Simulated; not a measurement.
# Band structure of GaP by LDA and r²SCAN

GaP in the hexagonal space group P6₃mc; a = 3.799 Å and c = 6.265 Å. The same cell and path were run with LDA and r²SCAN. Each set has its zero at its own valence-band top.

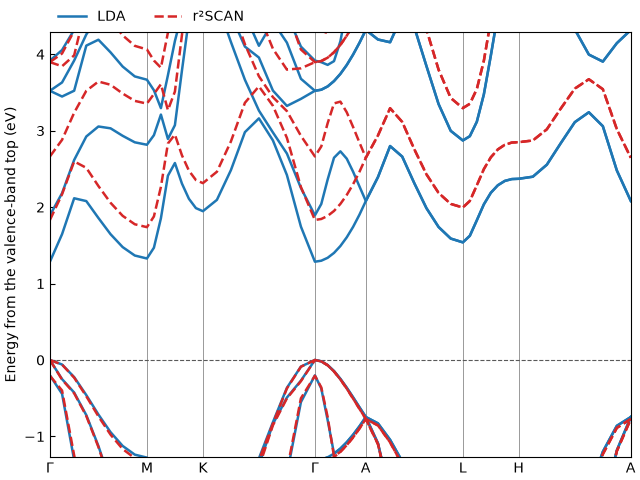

```
functional  gap on the path (eV)  smallest vertical gap (eV)  valence top  conduction bottom
       LDA                  1.29                        1.29            Γ                  Γ
    r²SCAN                  1.74                        1.83            Γ                  M
```

r²SCAN gives the widest gap on this path, 1.74 eV, and LDA the narrowest, 1.29 eV: 0.45 eV apart. The place of a band edge changes with the functional, as the table shows.

Values given without a source come from calculations.

Run times and hardware (GaP, 4 atoms, k-mesh 9×9×4), all on 2 threads of Arm Neoverse V2, shared host:

| run | level | cutoff | dense mesh | wall time |
| --- | --- | --- | --- | --- |
| cell relaxation | LDA | 420 eV | – | 7.2 s |
| SCF, dense-mesh levels and bands, from a saved state | LDA | 420 eV | 18×18×10 | 24 s |
| SCF | r2SCAN | 500 eV | – | 7.6 s |
| SCF, dense-mesh levels and bands, from a saved state | r2SCAN | 500 eV | 18×18×8 | 35 s |
